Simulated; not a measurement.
# How the atoms sit in Ti₃O₅

Ti₃O₅ (space group C2/m, No. 12), with a = 9.679 Å, b = 3.822 Å, c = 9.275 Å and β = 91.1°. Cell and atoms were relaxed with r²SCAN with rVV10 dispersion.

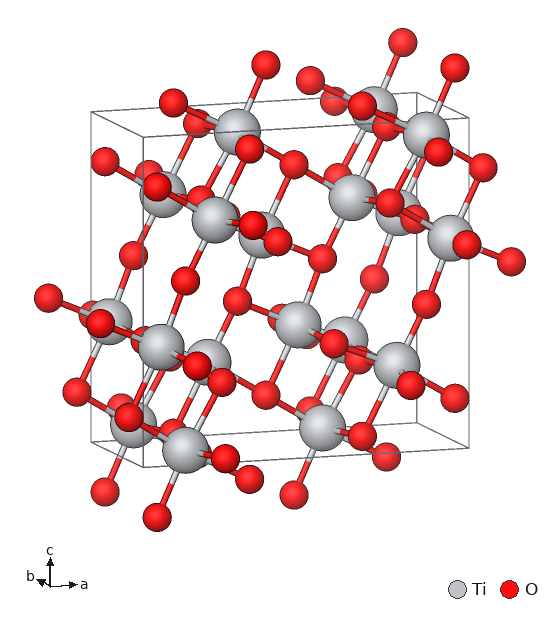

The frame is the conventional cell. Atoms beyond the cell are drawn where they complete the neighbours of those inside.

Of the 12 Ti atoms in the cell, 4 have six O neighbours, four at 1.94–1.97 Å and two at 2.13 Å, at the corners of a distorted octahedron. The other 8 have six O neighbours, 1.87–2.17 Å away. Taken together, the bonds run through the whole crystal in three dimensions.

The conventional cell holds 4 formula units in 343.1 Å³, which makes a density of 4.33 g/cm³.

Cost of the run (cell relaxation, r2SCAN+rVV10, Ti3O5, 16 atoms, k-mesh 8×8×4, cutoff 500 eV): 3.7 min of wall time on 8 threads of Arm Neoverse V1, shared host.
